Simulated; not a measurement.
# Magnetic state of Gd2InNi2 from several starts

Aim: find out whether Gd2InNi2 carries moments, and which collinear order costs least.

Calculated with an electronic-structure code; PBE with U = 4.8 eV on Gd f; plane-wave spin-polarised DFT, collinear, default PAW files, self-consistent single point.

### Step 1. The structure

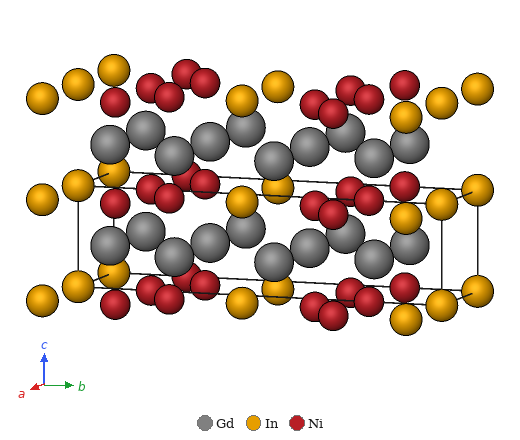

The cell as given, slightly off an axis (gadolinium grey, indium orange, nickel red). 2×1×2 cells are drawn. This picture shows the conventional cell, with its axes. Some periodic images of atoms are drawn too.

This is not the lowest state: the start «antiferro q=(1/2,1/2,1/2) +−+−+−+−» had converged 1.5 meV an atom lower before its run was cut in a later stage, so the results are those of an excited state.

### Step 2. Order 1, typed as ferro ++++

The density is converged from the given moments; the state reached depends on that start.

All moments start parallel, the simplest order.

input.yaml

```yaml
crystal:
  lattice:
    - [1.93712009, -7.11978855, 0.0]
    - [1.93712009, 7.11978855, 0.0]
    - [0.0, 0.0, 3.76263584]
  atoms:
    - { symbol: Gd, position: [0.36297805, 0.63702195, 0.5], spin: 7.0 }
    - { symbol: Gd, position: [0.63702195, 0.36297805, 0.5], spin: 7.0 }
    - { symbol: In, position: [0.0, 0.0, 0.0] }
    - { symbol: Ni, position: [0.20031101, 0.79968899, 0.0], spin: 1.0 }
    - { symbol: Ni, position: [0.79968899, 0.20031101, 0.0], spin: 1.0 }
magnetization:
  spin_polarized: true
kpoints:
  mp_grid: { grid: [12, 12, 12] }
hamiltonian:
  xc: pbe
  hubbard:
    sites: [{ species: Gd, l: f, u_eff: 4.8 }]
    projectors: ortho-atomic
scf:
  occupations: { method: fermi_dirac, width: 0.15 }
  lower_state_search: "off"
checkpoint:
  write: ground.run
  compress: false
  write_wavefunctions: false
  write_every: 100000
output:
  write_density: true
  write_potential: true
  elf: true
  volumetric_format: npy
```

Started as:

```
dft run input.yaml --threads 4 --pin off --max-ram 8192MiB --backend cpu --events-out ev --progress --plain --runs-dir out
```

Numbers of over 12 decimals in the logs are rounded to 6 here.

Log:

```text
band count auto-derived: 62, from the close of a first SCF at 61 (N_el = 85.0; filled up to band 43; 61 by the electrons, moments and atoms)
Engine: dft, aarch64-unknown-linux-gnu
Pseudopotentials: kind: paw
Pseudopotential: Gd, paw, valence charge 18, recommended cutoff 420 eV (normal), Gd.paw
Pseudopotential: In, paw, valence charge 13, recommended cutoff 420 eV (normal), In.paw
Pseudopotential: Ni, paw, valence charge 18, recommended cutoff 420 eV (normal), Ni.paw
Functional definition: PBE
  parameter kappa = 0.804
  parameter beta = 0.066725
  exchange = pbe_x(kappa = kappa, mu = beta*pi^2/3)
  correlation = pbe_c(beta = beta)
Crystal: 5 atoms, lattice volume = 103.788 Å³
Basis set: ecut = 420 eV, 2037 PW (Γ)
Bands: 61, of which v1, the nominal top of the filled ones, is band 43 counted from 1 (42 counted from 0)
Symmetry: 8 space group operations
Space group: Cmmm (ITA 65), of the structure as read, at distance tolerance 4.7e-5 Å
Magnetic group: BNS 65.481 (UNI 579), of the structure as read, at distance tolerance 4.7e-5 Å
k-points: 301 of 1728
Non-local potential: Gd, projectors of the file, l = 0: 3, l = 1: 2, l = 2: 2, l = 3: 3
Non-local potential: In, projectors of the file, l = 0: 2, l = 1: 2, l = 2: 2, l = 3: 2
Non-local potential: Ni, projectors of the file, l = 0: 3, l = 1: 2, l = 2: 3, l = 3: 1
PAW form: soft (Blöchl's): semilocal exchange-correlation on the pseudo side does not see the compensation charge
PAW one-centre angular grid: Gd, 590 points (default); XC on 64 Gauss nodes
PAW one-centre angular grid: In, 590 points (default); XC on 64 Gauss nodes
PAW one-centre angular grid: Ni, 590 points (default); XC on 64 Gauss nodes
Initial density: superposition of atomic densities (chi_scale 0.1, normalization cell, long waves kept (reshape's long-wave potential 0.01 eV rms))
Starting moments: Σ|m| = 16 μB on 4 of 5 sites
Initial wavefunctions: pseudopotential atomic-orbital guess
Functional: x = pbe(κ = 0.804, μ = 0.219515), c = pbe(β = 0.066725)
SCF iter   1: F=—  HF=-35939.213353 eV  |F-HF|=—  |Δ(HF+E_count)|=         —  Δρ=2.47e-1 (↑1.93e-1 ↓2.47e-1)  dr2=1.02e1  dr2_m=4.56e1  M=15.807 μB ∫|m|=15.814 μB  β_m=0.30  ethr=3.10e-3  ⟨swp⟩=5.8  Hψ=125465  notcnv=0
preconditioner: auto → Kerker (q_TF=auto, 2.639 Å⁻¹)  [metal: Δε(μ)=0.000 eV  Ē_g=11.265 eV  σ=0.150 eV  W_gap=0.00  n_scr=30 (ndim 8)  ℏωp=29.4 eV  f_vac=0.000  D(μ)=3.72/eV (n_scr^D=30)]
spin=Collinear: Kerker preconditioning applied to the charge; magnetization (m = ρ↑ − ρ↓) channel mixes plain (no charge-response kernel on spin).
SCF iter   2: F=—  HF=-35941.305481 eV  |F-HF|=—  |Δ(HF+E_count)|=    2.09e0  Δρ=1.70e-1 (↑1.49e-1 ↓1.70e-1)  dr2=3.60e0  dr2_m=2.40e1  M=15.660 μB ∫|m|=15.671 μB  β_m=0.30  ethr=3.10e-3  ⟨swp⟩=2.9  Hψ=68763  notcnv=0  defer=499
SCF iter   3: F=—  HF=-35942.647309 eV  |F-HF|=—  |Δ(HF+E_count)|=    1.34e0  Δρ=1.30e-1 (↑1.06e-1 ↓1.30e-1)  dr2=4.70e0  dr2_m=1.28e1  M=15.287 μB ∫|m|=15.300 μB  β_m=0.30  ethr=3.10e-3  ⟨swp⟩=2.5  Hψ=63569  notcnv=0  defer=487
SCF iter   4: F=—  HF=-35943.155630 eV  |F-HF|=—  |Δ(HF+E_count)|=   5.08e-1  Δρ=8.52e-2 (↑8.40e-2 ↓8.52e-2)  dr2=3.87e-1  dr2_m=6.79e0  M=15.148 μB ∫|m|=15.171 μB  β_m=0.30  ethr=3.10e-3  ⟨swp⟩=2.5  Hψ=50594  notcnv=0  defer=400
SCF iter   5: F=—  HF=-35943.504904 eV  |F-HF|=—  |Δ(HF+E_count)|=   3.49e-1  Δρ=6.40e-2 (↑6.40e-2 ↓5.91e-2)  dr2=6.96e-2  dr2_m=3.59e0  M=15.002 μB ∫|m|=15.042 μB  β_m=0.30  ethr=4.56e-4  ⟨swp⟩=2.5  Hψ=71716  notcnv=0  defer=394
SCF iter   6: F=—  HF=-35943.747827 eV  |F-HF|=—  |Δ(HF+E_count)|=   2.43e-1  Δρ=4.53e-2 (↑4.53e-2 ↓4.31e-2)  dr2=8.77e-3  dr2_m=1.86e0  M=14.878 μB ∫|m|=14.940 μB  β_m=0.30  ethr=8.19e-5  ⟨swp⟩=2.5  Hψ=62855  notcnv=0  defer=300
SCF iter   7: F=—  HF=-35943.874309 eV  |F-HF|=—  |Δ(HF+E_count)|=   1.26e-1  Δρ=3.32e-2 (↑3.32e-2 ↓3.09e-2)  dr2=1.23e-2  dr2_m=9.74e-1  M=14.787 μB ∫|m|=14.878 μB  β_m=0.30  ethr=1.03e-5  ⟨swp⟩=2.0  Hψ=61890  notcnv=0  defer=300
SCF iter   8: F=—  HF=-35943.939605 eV  |F-HF|=—  |Δ(HF+E_count)|=   6.53e-2  Δρ=2.43e-2 (↑2.23e-2 ↓2.43e-2)  dr2=1.39e-2  dr2_m=5.15e-1  M=14.710 μB ∫|m|=14.844 μB  β_m=0.30  ethr=1.03e-5  ⟨swp⟩=2.0  Hψ=63146  notcnv=0  defer=300
Mixer restart at iter 8: flushing history
spin-set hold released at iteration 8 (site moments contracting): the magnetisation degrees of freedom join the quasi-Newton model from the next iteration; the mixer history was flushed
SCF iter   9: F=—  HF=-35943.976717 eV  |F-HF|=—  |Δ(HF+E_count)|=   3.71e-2  Δρ=1.75e-2 (↑1.75e-2 ↓1.66e-2)  dr2=3.96e-3  dr2_m=2.76e-1  M=14.655 μB ∫|m|=14.838 μB  β_m=0.65  ethr=1.03e-5  ⟨swp⟩=2.0  Hψ=53592  notcnv=0  defer=300
[...]
SCF iter  12: F=—  HF=-35944.022924 eV  |F-HF|=—  |Δ(HF+E_count)|=   9.80e-4  Δρ=1.67e-3 (↑1.67e-3 ↓1.10e-3)  dr2=3.54e-4  dr2_m=1.82e-3  M=14.454 μB ∫|m|=14.860 μB  β_m=0.85  ethr=3.27e-7  ⟨swp⟩=2.0  Hψ=62709  notcnv=0  defer=303
SCF iter  13: F=—  HF=-35944.023445 eV  |F-HF|=—  |Δ(HF+E_count)|=   5.20e-4  Δρ=8.13e-4 (↑8.13e-4 ↓5.47e-4)  dr2=1.68e-3  dr2_m=2.15e-5  M=14.424 μB ∫|m|=14.890 μB  β_m=0.76  ethr=3.27e-7  ⟨swp⟩=2.0  Hψ=55972  notcnv=0  defer=303
SCF iter  14: F=—  HF=-35944.023342 eV  |F-HF|=—  |Δ(HF+E_count)|=   1.02e-4  Δρ=7.40e-5 (↑7.40e-5 ↓4.70e-5)  dr2=6.55e-6  dr2_m=2.00e-6  M=14.426 μB ∫|m|=14.894 μB  β_m=0.71  ethr=3.27e-7  ⟨swp⟩=2.0  Hψ=48639  notcnv=0  defer=303
SCF iter  15: F=—  HF=-35944.023346 eV  |F-HF|=—  |Δ(HF+E_count)|=   3.26e-6  Δρ=1.00e-4 (↑8.22e-5 ↓1.00e-4)  dr2=2.46e-5  dr2_m=5.67e-7  M=14.427 μB ∫|m|=14.895 μB  β_m=0.71  ethr=7.70e-9  ⟨swp⟩=2.0  Hψ=58354  notcnv=0  defer=303
SCF iter  16: F=—  HF=-35944.023346 eV  |F-HF|=—  |Δ(HF+E_count)|=   8.61e-8  Δρ=3.37e-5 (↑3.37e-5 ↓9.71e-6)  dr2=1.41e-6  dr2_m=2.85e-7  M=14.428 μB ∫|m|=14.897 μB  β_m=0.82  ethr=7.70e-9  ⟨swp⟩=2.0  Hψ=48466  notcnv=0  defer=303
SCF iter  17: F=—  HF=-35944.023346 eV  |F-HF|=—  |Δ(HF+E_count)|=   3.55e-7  Δρ=2.17e-5 (↑2.17e-5 ↓1.23e-5)  dr2=9.99e-7  dr2_m=3.17e-8  M=14.428 μB ∫|m|=14.898 μB  β_m=0.91  ethr=1.66e-9  ⟨swp⟩=2.0  Hψ=42455  notcnv=0  defer=303
SCF iter  18: F=-35944.023346 eV  HF=-35944.023346 eV  |F-HF|=4.20e-8  |Δ(HF+E_count)|=   2.65e-9  Δρ=4.25e-6 (↑3.31e-6 ↓4.25e-6)  dr2=4.62e-8  dr2_m=9.33e-10  M=14.428 μB ∫|m|=14.899 μB  ethr=1.18e-10  ⟨swp⟩=5.6  Hψ=115369  notcnv=0
SCF 1, on 61 bands, converged in 18 iterations: F = -35944.023346 eV; the run's SCF on all bands comes behind
  greatest PAW one-centre occupation: 1.001 electrons in one spin orbital (limit 2), on the Ni atom at site 4 (counted from 0), in its partial waves of l = 1
The result of the SCF on 61 bands, without forces or a stress, told ahead of the SCF on all bands, whose result is the run's:
SCF converged after 18 iterations
Magnetization: 14.4279 μB (49.7140 up, 35.2860 down)
Absolute magnetization: 14.8967 μB (∫|ρ↑−ρ↓|, with the PAW one-centre terms)
Spin contamination: 0.1645 ħ² per cell (⟨S²⟩ above its minimum at these occupations)
Per-site moments (μB) at R_I (Å): [(7.070737, 1.174283), (7.070737, 1.174283), (-0.00719264, 1.176592), (-0.107243, 0.989565), (-0.107243, 0.989565)]
Free energy (F): -35944.023346 eV
Harris-Foulkes:  -35944.023346 eV  (|F-HF|=4.20e-8)
Internal energy: -35943.764692 eV  (E = F + TS)
E sigma→0 (E₀):  -35943.894019 eV
Entropy (-TS):   -0.258655 eV (-51.731 meV/atom)
Fermi energy:    14.285013 eV
--- Per-component energies (eV) ---
  E_band       = -696.384543
  E_kinetic    = 1625.462856
  E_local      = -14694.360103  (includes V_loc(G=0)·N_el)
  E_nonlocal   = 2210.537654
  E_hartree    = 6295.140532
  E_xc         = -855.665403
  E_vxc        = -829.235232  (∫ρ·V_xc dr)
  E_hubbard    = 0.197466  (on-site DFT+U / exact-exchange correction)
  E_vhub       = -33.338132  (the Hubbard potential's part of the band-sum identity)
  E_paw        = -20313.339846  (= ΣΔE_a)
  E_vpaw       = -1565.706276  (= ΣTr[D̂ρ^β])
  E_aug_tail   = 0.001130  (compensation charges beyond the density's cutoff)
  E_ewald      = -10211.738976
  E_smearing   = -0.258655  (= −TS)
  E_closure    = -0.000000  (closes the sum)
  Σ components = -35944.023346   (vs F -35944.023346, Δ=0.00e0)
--- Band table (eV; the first three rows and the last of 602) ---
  k-point 0 ↑: bands = [... 39 lower, 11.3153, 11.9303, 11.9312, 12.3354, 12.4859, 12.9554, 12.9604, 13.3624, ... 14 higher]
  k-point 1 ↑: bands = [... 39 lower, 11.3494, 11.8561, 12.0114, 12.2910, 12.4945, 12.9297, 12.9683, 13.3565, ... 14 higher]
  k-point 2 ↑: bands = [... 39 lower, 11.4321, 11.8040, 12.0789, 12.1850, 12.5359, 12.8644, 12.9902, 13.3356, ... 14 higher]
  k-point 300 ↓: bands = [... 39 lower, 16.9015, 16.9342, 16.9897, 17.0208, 17.0277, 17.0319, 17.0695, 17.0782, ... 14 higher]
Bands: 62, of which v1, the nominal top of the filled ones, is band 43 counted from 1 (42 counted from 0)
Initial density: handed on by an earlier stage of this run
Starting moments: Σ|m| = 16 μB on 4 of 5 sites; this step starts from the density that it was given
iter 1 solved again at ethr=5.16e-8 eV; its pass at ethr=3.10e-3 eV (dr2=4.38e-5 eV) is discarded
SCF iter   1: F=—  HF=-35944.023346 eV  |F-HF|=—  |Δ(HF+E_count)|=         —  Δρ=4.75e-6 (↑3.82e-6 ↓4.75e-6)  dr2=5.81e-8  dr2_m=1.01e-9  M=14.428 μB ∫|m|=14.899 μB  β_m=0.30  ethr=5.16e-8  ⟨swp⟩=3.8  Hψ=238617  notcnv=0
preconditioner: auto → Kerker (q_TF=auto, 2.639 Å⁻¹)  [metal: Δε(μ)=0.002 eV  Ē_g=12.080 eV  σ=0.150 eV  W_gap=0.00  n_scr=30 (ndim 8)  ℏωp=29.4 eV  f_vac=0.000  D(μ)=3.39/eV (n_scr^D=30)]
spin=Collinear: Kerker preconditioning applied to the charge; magnetization (m = ρ↑ − ρ↓) channel mixes plain (no charge-response kernel on spin).
SCF iter   2: F=-35944.023346 eV  HF=-35944.023346 eV  |F-HF|=7.72e-8  |Δ(HF+E_count)|=   4.68e-8  Δρ=6.02e-6 (↑6.02e-6 ↓3.83e-6)  dr2=7.69e-8  dr2_m=1.64e-9  M=14.428 μB ∫|m|=14.899 μB  ethr=6.84e-11  ⟨swp⟩=7.1  Hψ=143678  notcnv=0
SCF 2 converged in 2 iterations: F = -35944.023346 eV  dr2 = 7.69e-8
SCF converged after 20 iterations (18 of them on 61 bands)
Magnetization: 14.4279 μB (49.7140 up, 35.2860 down)
Absolute magnetization: 14.8968 μB (∫|ρ↑−ρ↓|, with the PAW one-centre terms)
Spin contamination: 0.1645 ħ² per cell (⟨S²⟩ above its minimum at these occupations)
Per-site moments (μB) at R_I (Å): [(7.070742, 1.174283), (7.070742, 1.174283), (-0.00719355, 1.176592), (-0.107254, 0.989565), (-0.107254, 0.989565)]
Free energy (F): -35944.023346 eV
Harris-Foulkes:  -35944.023346 eV  (|F-HF|=7.72e-8)
Internal energy: -35943.764680 eV  (E = F + TS)
E sigma→0 (E₀):  -35943.894013 eV
Entropy (-TS):   -0.258666 eV (-51.733 meV/atom)
Fermi energy:    14.285057 eV
--- Per-component energies (eV) ---
  E_band       = -696.379725
  E_kinetic    = 1625.464052
  E_local      = -14694.293027  (includes V_loc(G=0)·N_el)
  E_nonlocal   = 2210.522402
  E_hartree    = 6295.083000
  E_xc         = -855.667083
  E_vxc        = -829.237441  (∫ρ·V_xc dr)
  E_hubbard    = 0.197472  (on-site DFT+U / exact-exchange correction)
  E_vhub       = -33.338125  (the Hubbard potential's part of the band-sum identity)
  E_paw        = -20313.333651  (= ΣΔE_a)
  E_vpaw       = -1565.699858  (= ΣTr[D̂ρ^β])
  E_aug_tail   = 0.001130  (compensation charges beyond the density's cutoff)
  E_ewald      = -10211.738976
  E_smearing   = -0.258666  (= −TS)
  E_closure    = 0.000000  (closes the sum)
  Σ components = -35944.023346   (vs F -35944.023346, Δ=0.00e0)
--- Band table (eV; the first three rows and the last of 602) ---
  k-point 0 ↑: bands = [... 39 lower, 11.3154, 11.9305, 11.9313, 12.3355, 12.4859, 12.9555, 12.9606, 13.3625, ... 15 higher]
  k-point 1 ↑: bands = [... 39 lower, 11.3495, 11.8562, 12.0115, 12.2911, 12.4946, 12.9298, 12.9684, 13.3566, ... 15 higher]
  k-point 2 ↑: bands = [... 39 lower, 11.4322, 11.8041, 12.0790, 12.1851, 12.5360, 12.8645, 12.9903, 13.3357, ... 15 higher]
  k-point 300 ↓: bands = [... 39 lower, 16.9015, 16.9342, 16.9897, 17.0208, 17.0277, 17.0319, 17.0695, 17.0782, ... 15 higher]
Occupation matrices written to <dir>
```

Run time: 3 min. Hardware: 4 threads of Arm Neoverse V1, shared host; peak memory 2.9 GiB; 12 min of CPU time.

The column dr2 measures how far the density is from self-consistency, as an energy; F and HF (Harris–Foulkes) agree once it is small.

Site moment by atom:

| atom | site moment (μB) |
| --- | --- |
| Gd1 | 7.07 |
| Gd2 | 7.07 |
| In3 | -0.01 |
| Ni4 | -0.11 |
| Ni5 | -0.11 |

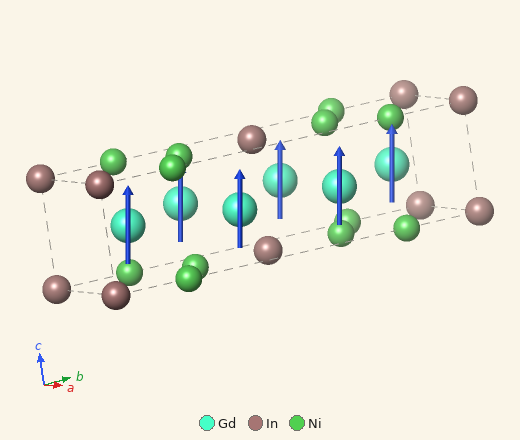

Site moment as arrows, the longest 7.07 μB. Up and down stand for the sign. Arrows give size and sign along the axis of quantisation, drawn up and down the page. Some periodic images of atoms are drawn too.

The run ends ferromagnetic, with moments up to 7.07 μB; some typed moments fell under 0.15 μB.

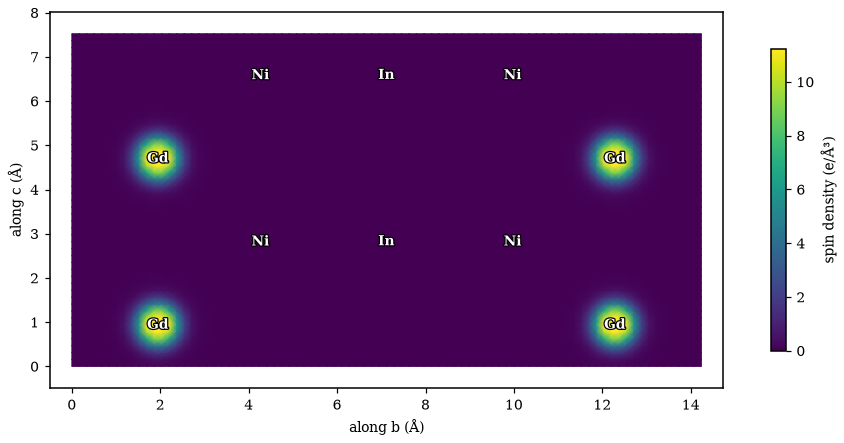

Spin density in the bc plane of the conventional cell at fractional x = 0.000, with atoms of Gd and In and Ni within 0.2 Å of it. The map starts off the cell's origin, so that atoms lie inside it.

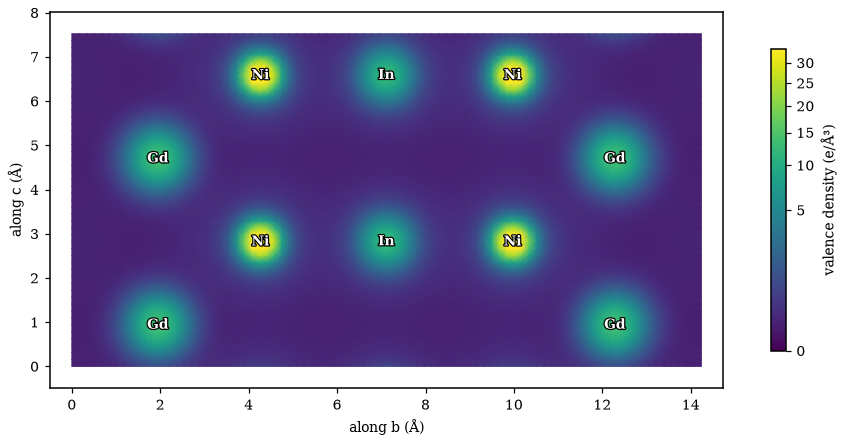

Valence density in the bc plane of the conventional cell at fractional x = 0.000, with atoms of Gd and In and Ni within 0.2 Å of it. It is the smooth field of the valence electrons, not physical close to the nuclei. The map starts off the cell's origin, so that atoms lie inside it. The colour scale is stretched toward low values.

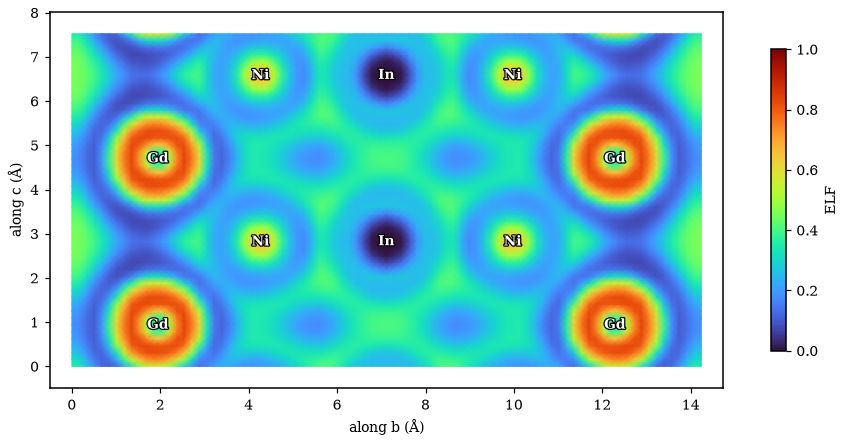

ELF in the bc plane of the conventional cell at fractional x = 0.000, with atoms of Gd and In and Ni within 0.2 Å of it. It is the smooth field of the valence electrons, not physical close to the nuclei. The map starts off the cell's origin, so that atoms lie inside it.

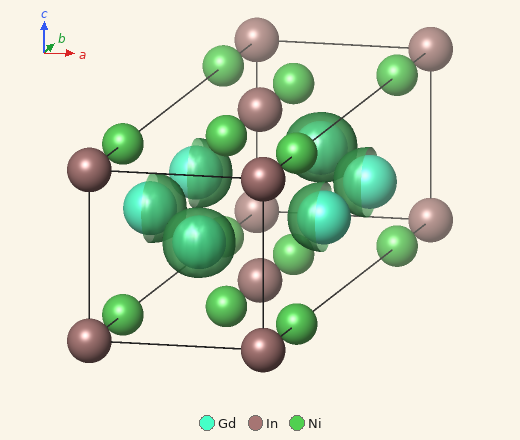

Surface of ELF = 0.76.

[end of part 1 of 2]

[Logs and program files are shortened in this print: banners, set-up blocks, solver, clock and traceback lines can be left out without a mark of their own.]

[Logs are printed without paths, hosts, clocks, repeated set-up lines and the standing remarks that a program may print on its own settings, such as how far it seeks lower states.]

[Hosts, paths, dates, database ids (printed as entryN), source tags and the programs' standing remarks are cut or masked in the printed files.]

[Where a cell is said to come from a database of computed structures, the database is the Materials Project.]
